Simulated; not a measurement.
# SiNH₅ (singlet): HSE06, B2PLYP, RKS PBE0 over a scan of the distance N1–H4 along a hydrogen transfer, cc-pVDZ, part 3 of 3

Gaussian basis; cc-pVDZ, all electrons in the functionals, frozen cores in the correlation of double hybrids and RPA. The steps go on from the part before.

**19. B2PLYP, 1.393 Å**

File in.yaml:

```yaml
crystal:
  periodic: [false, false, false]
  atoms:
    - {symbol: N, position_ang: [-1.852590, 0.025300, -0.018825]}
    - {symbol: H, position_ang: [-2.149869, 0.993134, -0.018825]}
    - {symbol: H, position_ang: [-2.149869, -0.376999, 0.861435]}
    - {symbol: H, position_ang: [-0.459590, 0.025300, -0.018825]}
    - {symbol: Si, position_ang: [0.980410, 0.025300, -0.018825]}
    - {symbol: H, position_ang: [1.592591, -0.848984, 1.071187]}
    - {symbol: H, position_ang: [1.592591, -0.848984, -1.108837]}
basis:
  gaussian: {orbitals: cc-pVDZ}
magnetization: {spin_polarized: true, initial_magnetization: 0}
hamiltonian: {xc: {name: B2PLYP}}
correlation: {electrons: outside_noble_gas}
```

On the command line:

```sh
dft run in.yaml --threads 1 --pin off --events-out ev --progress --plain --max-ram 2393MiB
```

Standard output, cut to the lines that bear on the results:

```text
Functional definition: B2PLYP
  name "B2PLYP"
  cite "Grimme, J. Chem. Phys. 124, 034108 (2006) doi:10.1063/1.2148954"
  cite "Becke, Phys. Rev. A 38, 3098 (1988) doi:10.1103/PhysRevA.38.3098"
  cite "Lee, Yang & Parr, Phys. Rev. B 37, 785 (1988) doi:10.1103/PhysRevB.37.785"
[...]
534 factors; integrals over basis functions are off by at most 1.3e-3 eV
[...]
mean field -9436.96046207 eV, -346.8019003796 hartree, gradient 3.0e-6 eV, S^2 0.788382; 5 other end points of the search recorded, 0 dependent functions left out
6 core orbitals not correlated: weight in the atoms' cores, before any rotation towards them, 1.000 or more for the frozen orbitals, at most 0.000 for the correlated occupied ones
reference -9436.96061038 eV, -346.8019058297 hartree; 7, 7 occupied and 44, 44 virtual orbitals, 534 factors
second order -9.02601726 eV of doubles, -0.00000000 eV of singles
Total energy: -9439.39763504 eV, -346.8914648342 hartree
```

Run time: 4.8 s. Hardware: 1 thread of Arm Neoverse V2, shared host.

From the report: ⟨S²⟩ of the determinant 0.788 (pure singlet: 0.00). The determinant is far from a pure spin state, so its energy mixes those of several spin states (harmless only where they are near-degenerate, as at dissociation).

From 1.012 Å: +34.3 kcal/mol.

**20. RKS PBE0, 0.942 Å**

File in.yaml:

```yaml
crystal:
  periodic: [false, false, false]
  atoms:
    - {symbol: N, position_ang: [-1.842945, 0.025300, -0.018825]}
    - {symbol: H, position_ang: [-2.140225, 0.993134, -0.018825]}
    - {symbol: H, position_ang: [-2.140224, -0.376999, 0.861435]}
    - {symbol: H, position_ang: [-0.900945, 0.025300, -0.018825]}
    - {symbol: Si, position_ang: [0.990055, 0.025300, -0.018825]}
    - {symbol: H, position_ang: [1.602236, -0.848984, 1.071187]}
    - {symbol: H, position_ang: [1.602235, -0.848984, -1.108837]}
basis:
  gaussian: {orbitals: cc-pVDZ}
hamiltonian: {xc: {name: PBE0}}
```

Launched as before.

Standard output, cut to the lines that bear on the results:

```text
Functional definition: PBE0
  name "PBE0"
  cite "Adamo & Barone, J. Chem. Phys. 110, 6158 (1999) doi:10.1063/1.478522"
  cite "Perdew, Burke & Ernzerhof, Phys. Rev. Lett. 77, 3865 (1996) doi:10.1103/PhysRevLett.77.3865"
  parent pbe
[...]
533 factors; integrals over basis functions are off by at most 1.3e-3 eV
[...]
mean field -9440.77427253 eV, -346.9420553290 hartree, gradient 1.6e-5 eV, S^2 0.000000; 0 other end points of the search recorded, 0 dependent functions left out
reference -9440.77429778 eV, -346.9420562566 hartree; 13, 13 occupied and 44, 44 virtual orbitals, 533 factors
Total energy: -9440.77429778 eV, -346.9420562566 hartree
```

Run time: 0.87 s. Hardware: 1 thread of Arm Neoverse V2, shared host.

**21. RKS PBE0, 1.012 Å**

File in.yaml:

```yaml
crystal:
  periodic: [false, false, false]
  atoms:
    - {symbol: N, position_ang: [-1.844452, 0.025300, -0.018825]}
    - {symbol: H, position_ang: [-2.141731, 0.993134, -0.018825]}
    - {symbol: H, position_ang: [-2.141731, -0.376999, 0.861435]}
    - {symbol: H, position_ang: [-0.831991, 0.025300, -0.018825]}
    - {symbol: Si, position_ang: [0.988548, 0.025300, -0.018825]}
    - {symbol: H, position_ang: [1.600729, -0.848984, 1.071187]}
    - {symbol: H, position_ang: [1.600729, -0.848984, -1.108837]}
basis:
  gaussian: {orbitals: cc-pVDZ}
hamiltonian: {xc: {name: PBE0}}
```

Launched as before.

Standard output, cut to the lines that bear on the results:

```text
Functional definition: PBE0
  name "PBE0"
  cite "Adamo & Barone, J. Chem. Phys. 110, 6158 (1999) doi:10.1063/1.478522"
  cite "Perdew, Burke & Ernzerhof, Phys. Rev. Lett. 77, 3865 (1996) doi:10.1103/PhysRevLett.77.3865"
  parent pbe
[...]
533 factors; integrals over basis functions are off by at most 1.3e-3 eV
[...]
mean field -9440.90288586 eV, -346.9467817816 hartree, gradient 1.7e-5 eV, S^2 0.000000; 0 other end points of the search recorded, 0 dependent functions left out
reference -9440.90291108 eV, -346.9467827083 hartree; 13, 13 occupied and 44, 44 virtual orbitals, 533 factors
Total energy: -9440.90291108 eV, -346.9467827083 hartree
```

Wall time 0.87 s (1 thread of Arm Neoverse V2, shared host).

**22. RKS PBE0, 1.067 Å**

File in.yaml:

```yaml
crystal:
  periodic: [false, false, false]
  atoms:
    - {symbol: N, position_ang: [-1.845618, 0.025300, -0.018825]}
    - {symbol: H, position_ang: [-2.142898, 0.993134, -0.018825]}
    - {symbol: H, position_ang: [-2.142897, -0.376999, 0.861435]}
    - {symbol: H, position_ang: [-0.778618, 0.025300, -0.018825]}
    - {symbol: Si, position_ang: [0.987382, 0.025300, -0.018825]}
    - {symbol: H, position_ang: [1.599562, -0.848984, 1.071187]}
    - {symbol: H, position_ang: [1.599562, -0.848984, -1.108837]}
basis:
  gaussian: {orbitals: cc-pVDZ}
hamiltonian: {xc: {name: PBE0}}
```

Same command.

Standard output, cut to the lines that bear on the results:

```text
Functional definition: PBE0
  name "PBE0"
  cite "Adamo & Barone, J. Chem. Phys. 110, 6158 (1999) doi:10.1063/1.478522"
  cite "Perdew, Burke & Ernzerhof, Phys. Rev. Lett. 77, 3865 (1996) doi:10.1103/PhysRevLett.77.3865"
  parent pbe
[...]
532 factors; integrals over basis functions are off by at most 1.4e-3 eV
[...]
mean field -9440.84507087 eV, -346.9446571197 hartree, gradient 1.8e-5 eV, S^2 0.000000; 0 other end points of the search recorded, 0 dependent functions left out
reference -9440.84509607 eV, -346.9446580460 hartree; 13, 13 occupied and 44, 44 virtual orbitals, 532 factors
Total energy: -9440.84509607 eV, -346.9446580460 hartree
```

It took 0.87 s on 1 thread of Arm Neoverse V2, shared host.

From 1.012 Å: +1.3 kcal/mol.

**23. RKS PBE0, 1.121 Å**

File in.yaml:

```yaml
crystal:
  periodic: [false, false, false]
  atoms:
    - {symbol: N, position_ang: [-1.846773, 0.025300, -0.018825]}
    - {symbol: H, position_ang: [-2.144053, 0.993134, -0.018825]}
    - {symbol: H, position_ang: [-2.144052, -0.376999, 0.861435]}
    - {symbol: H, position_ang: [-0.725773, 0.025300, -0.018825]}
    - {symbol: Si, position_ang: [0.986227, 0.025300, -0.018825]}
    - {symbol: H, position_ang: [1.598408, -0.848984, 1.071187]}
    - {symbol: H, position_ang: [1.598407, -0.848984, -1.108837]}
basis:
  gaussian: {orbitals: cc-pVDZ}
hamiltonian: {xc: {name: PBE0}}
```

The command is unchanged.

Standard output, cut to the lines that bear on the results:

```text
Functional definition: PBE0
  name "PBE0"
  cite "Adamo & Barone, J. Chem. Phys. 110, 6158 (1999) doi:10.1063/1.478522"
  cite "Perdew, Burke & Ernzerhof, Phys. Rev. Lett. 77, 3865 (1996) doi:10.1103/PhysRevLett.77.3865"
  parent pbe
[...]
534 factors; integrals over basis functions are off by at most 1.3e-3 eV
[...]
mean field -9440.69904810 eV, -346.9392908820 hartree, gradient 1.9e-5 eV, S^2 0.000000; 0 other end points of the search recorded, 0 dependent functions left out
reference -9440.69907330 eV, -346.9392918081 hartree; 13, 13 occupied and 44, 44 virtual orbitals, 534 factors
Total energy: -9440.69907330 eV, -346.9392918081 hartree
```

It took 0.87 s on 1 thread of Arm Neoverse V2, shared host.

From 1.012 Å: +4.7 kcal/mol.

**24. RKS PBE0, 1.176 Å**

File in.yaml:

```yaml
crystal:
  periodic: [false, false, false]
  atoms:
    - {symbol: N, position_ang: [-1.847949, 0.025300, -0.018825]}
    - {symbol: H, position_ang: [-2.145229, 0.993134, -0.018825]}
    - {symbol: H, position_ang: [-2.145228, -0.376999, 0.861435]}
    - {symbol: H, position_ang: [-0.671949, 0.025300, -0.018825]}
    - {symbol: Si, position_ang: [0.985051, 0.025300, -0.018825]}
    - {symbol: H, position_ang: [1.597231, -0.848984, 1.071187]}
    - {symbol: H, position_ang: [1.597231, -0.848984, -1.108837]}
basis:
  gaussian: {orbitals: cc-pVDZ}
hamiltonian: {xc: {name: PBE0}}
```

Same command.

Standard output, cut to the lines that bear on the results:

```text
Functional definition: PBE0
  name "PBE0"
  cite "Adamo & Barone, J. Chem. Phys. 110, 6158 (1999) doi:10.1063/1.478522"
  cite "Perdew, Burke & Ernzerhof, Phys. Rev. Lett. 77, 3865 (1996) doi:10.1103/PhysRevLett.77.3865"
  parent pbe
[...]
534 factors; integrals over basis functions are off by at most 1.3e-3 eV
[...]
mean field -9440.48933267 eV, -346.9315839821 hartree, gradient 8.2e-5 eV, S^2 0.000000; 0 other end points of the search recorded, 0 dependent functions left out
reference -9440.48935787 eV, -346.9315849082 hartree; 13, 13 occupied and 44, 44 virtual orbitals, 534 factors
Total energy: -9440.48935787 eV, -346.9315849082 hartree
```

Wall time 0.84 s (1 thread of Arm Neoverse V2, shared host).

From 1.012 Å: +9.5 kcal/mol.

**25. RKS PBE0, 1.230 Å**

File in.yaml:

```yaml
crystal:
  periodic: [false, false, false]
  atoms:
    - {symbol: N, position_ang: [-1.849104, 0.025300, -0.018825]}
    - {symbol: H, position_ang: [-2.146384, 0.993134, -0.018825]}
    - {symbol: H, position_ang: [-2.146383, -0.376999, 0.861435]}
    - {symbol: H, position_ang: [-0.619104, 0.025300, -0.018825]}
    - {symbol: Si, position_ang: [0.983896, 0.025300, -0.018825]}
    - {symbol: H, position_ang: [1.596076, -0.848984, 1.071187]}
    - {symbol: H, position_ang: [1.596076, -0.848984, -1.108837]}
basis:
  gaussian: {orbitals: cc-pVDZ}
hamiltonian: {xc: {name: PBE0}}
```

Launched as before.

Standard output, cut to the lines that bear on the results:

```text
Functional definition: PBE0
  name "PBE0"
  cite "Adamo & Barone, J. Chem. Phys. 110, 6158 (1999) doi:10.1063/1.478522"
  cite "Perdew, Burke & Ernzerhof, Phys. Rev. Lett. 77, 3865 (1996) doi:10.1103/PhysRevLett.77.3865"
  parent pbe
[...]
534 factors; integrals over basis functions are off by at most 1.3e-3 eV
[...]
mean field -9440.24297369 eV, -346.9225304567 hartree, gradient 8.5e-5 eV, S^2 0.000000; 0 other end points of the search recorded, 0 dependent functions left out
reference -9440.24299890 eV, -346.9225313831 hartree; 13, 13 occupied and 44, 44 virtual orbitals, 534 factors
Total energy: -9440.24299890 eV, -346.9225313831 hartree
```

Wall time 0.84 s (1 thread of Arm Neoverse V2, shared host).

From 1.012 Å: +15.2 kcal/mol.

**26. RKS PBE0, 1.284 Å**

File in.yaml:

```yaml
crystal:
  periodic: [false, false, false]
  atoms:
    - {symbol: N, position_ang: [-1.850259, 0.025300, -0.018825]}
    - {symbol: H, position_ang: [-2.147538, 0.993134, -0.018825]}
    - {symbol: H, position_ang: [-2.147538, -0.376999, 0.861435]}
    - {symbol: H, position_ang: [-0.566259, 0.025300, -0.018825]}
    - {symbol: Si, position_ang: [0.982741, 0.025300, -0.018825]}
    - {symbol: H, position_ang: [1.594922, -0.848984, 1.071187]}
    - {symbol: H, position_ang: [1.594922, -0.848984, -1.108837]}
basis:
  gaussian: {orbitals: cc-pVDZ}
hamiltonian: {xc: {name: PBE0}}
```

Same command.

Standard output, cut to the lines that bear on the results:

```text
Functional definition: PBE0
  name "PBE0"
  cite "Adamo & Barone, J. Chem. Phys. 110, 6158 (1999) doi:10.1063/1.478522"
  cite "Perdew, Burke & Ernzerhof, Phys. Rev. Lett. 77, 3865 (1996) doi:10.1103/PhysRevLett.77.3865"
  parent pbe
[...]
534 factors; integrals over basis functions are off by at most 1.3e-3 eV
[...]
mean field -9439.96773665 eV, -346.9124156819 hartree, gradient 7.2e-5 eV, S^2 0.000000; 0 other end points of the search recorded, 0 dependent functions left out
reference -9439.96776187 eV, -346.9124166088 hartree; 13, 13 occupied and 44, 44 virtual orbitals, 534 factors
Total energy: -9439.96776187 eV, -346.9124166088 hartree
```

It took 0.87 s on 1 thread of Arm Neoverse V2, shared host.

From 1.012 Å: +21.6 kcal/mol.

**27. RKS PBE0, 1.339 Å**

File in.yaml:

```yaml
crystal:
  periodic: [false, false, false]
  atoms:
    - {symbol: N, position_ang: [-1.851435, 0.025300, -0.018825]}
    - {symbol: H, position_ang: [-2.148715, 0.993134, -0.018825]}
    - {symbol: H, position_ang: [-2.148714, -0.376999, 0.861435]}
    - {symbol: H, position_ang: [-0.512435, 0.025300, -0.018825]}
    - {symbol: Si, position_ang: [0.981565, 0.025300, -0.018825]}
    - {symbol: H, position_ang: [1.593745, -0.848984, 1.071187]}
    - {symbol: H, position_ang: [1.593745, -0.848984, -1.108837]}
basis:
  gaussian: {orbitals: cc-pVDZ}
hamiltonian: {xc: {name: PBE0}}
```

Same command.

Standard output, cut to the lines that bear on the results:

```text
Functional definition: PBE0
  name "PBE0"
  cite "Adamo & Barone, J. Chem. Phys. 110, 6158 (1999) doi:10.1063/1.478522"
  cite "Perdew, Burke & Ernzerhof, Phys. Rev. Lett. 77, 3865 (1996) doi:10.1103/PhysRevLett.77.3865"
  parent pbe
[...]
534 factors; integrals over basis functions are off by at most 1.3e-3 eV
[...]
mean field -9439.66198351 eV, -346.9011794613 hartree, gradient 1.7e-5 eV, S^2 0.000000; 0 other end points of the search recorded, 0 dependent functions left out
reference -9439.66200875 eV, -346.9011803888 hartree; 13, 13 occupied and 44, 44 virtual orbitals, 534 factors
Total energy: -9439.66200875 eV, -346.9011803888 hartree
```

It took 0.87 s on 1 thread of Arm Neoverse V2, shared host.

From 1.012 Å: +28.6 kcal/mol.

**28. RKS PBE0, 1.393 Å**

File in.yaml:

```yaml
crystal:
  periodic: [false, false, false]
  atoms:
    - {symbol: N, position_ang: [-1.852590, 0.025300, -0.018825]}
    - {symbol: H, position_ang: [-2.149869, 0.993134, -0.018825]}
    - {symbol: H, position_ang: [-2.149869, -0.376999, 0.861435]}
    - {symbol: H, position_ang: [-0.459590, 0.025300, -0.018825]}
    - {symbol: Si, position_ang: [0.980410, 0.025300, -0.018825]}
    - {symbol: H, position_ang: [1.592591, -0.848984, 1.071187]}
    - {symbol: H, position_ang: [1.592591, -0.848984, -1.108837]}
basis:
  gaussian: {orbitals: cc-pVDZ}
hamiltonian: {xc: {name: PBE0}}
```

Launched as before.

Standard output, cut to the lines that bear on the results:

```text
Functional definition: PBE0
  name "PBE0"
  cite "Adamo & Barone, J. Chem. Phys. 110, 6158 (1999) doi:10.1063/1.478522"
  cite "Perdew, Burke & Ernzerhof, Phys. Rev. Lett. 77, 3865 (1996) doi:10.1103/PhysRevLett.77.3865"
  parent pbe
[...]
534 factors; integrals over basis functions are off by at most 1.3e-3 eV
[...]
mean field -9439.33458833 eV, -346.8891479102 hartree, gradient 4.0e-5 eV, S^2 0.000000; 0 other end points of the search recorded, 0 dependent functions left out
reference -9439.33461358 eV, -346.8891488383 hartree; 13, 13 occupied and 44, 44 virtual orbitals, 534 factors
Total energy: -9439.33461358 eV, -346.8891488383 hartree
```

It took 0.87 s on 1 thread of Arm Neoverse V2, shared host.

From 1.012 Å: +36.2 kcal/mol.

**29. The comparison**

No level is safe as a reference over these points; UCCSD(T) serves as a yardstick only. It comes from earlier runs at the same points. Energies in kcal/mol, counted from 1.012 Å; blanks weren't run or aren't comparable.

```tsv
level	0.942 Å	1.012 Å	1.067 Å	1.121 Å	1.176 Å	1.230 Å	1.284 Å	1.339 Å	1.393 Å
UCCSD(T)	2.3	0.0	1.8	5.7	11.2	17.4	23.8	30.1	35.6
HSE06	3.0	0.0	1.3	4.6	9.3	14.6	20.0	25.3	30.6
B2PLYP	2.6	0.0	1.8	5.9	11.4	17.4	23.4	29.1	34.3
RKS PBE0	3.0	0.0	1.3	4.7	9.5	15.2	21.6	28.6	36.2
```

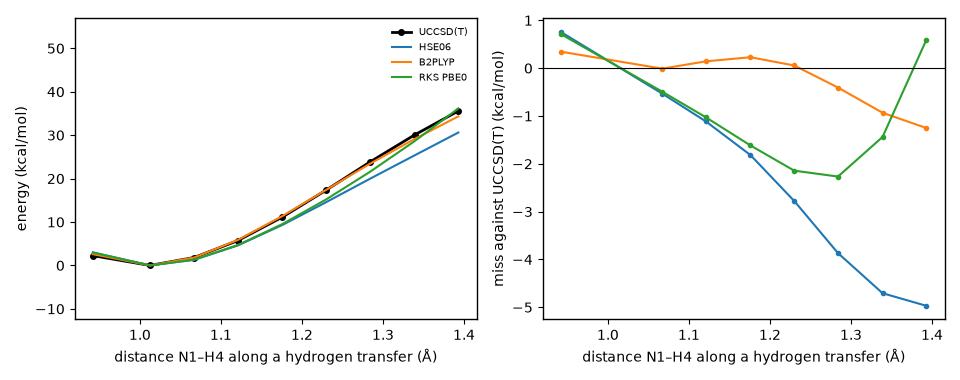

Left: the curves (the axis may cut off levels that run far away). Right: misses against UCCSD(T), in the same colours.

Largest miss and mean time a point (UCCSD(T) took 9.1 s a point; shared hosts):

```tsv
level	largest miss (kcal/mol)	where	time a point
HSE06	-5.0	1.393 Å	4.2 s
B2PLYP	-1.3	1.393 Å	4.4 s
RKS PBE0	-2.3	1.284 Å	0.86 s
```

**30. What came out**

This closing draws on all 3 parts.

| quantity | value |
| --- | --- |
| span of the UCCSD(T) curve | 35.6 kcal/mol |
| largest miss, HSE06 | -5.0 kcal/mol (1.393 Å) |
| largest miss, B2PLYP | -1.3 kcal/mol (1.393 Å) |
| largest miss, RKS PBE0 | -2.3 kcal/mol (1.284 Å) |

What this shows: Of the functionals, B2PLYP keep the smallest largest miss at the points compared (at most 1.3 kcal/mol) and HSE06 strays most (5.0 kcal/mol, at 1.393 Å). HSE06, B2PLYP clearly break the spin symmetry at some points (⟨S²⟩ up to 0.79 above the pure value), so energy there is bought with a mixed spin. Functionals and the yardstick converge differently with the basis, so part of each miss in cc-pVDZ is the basis. The yardstick itself may be off where one determinant is a poor start.
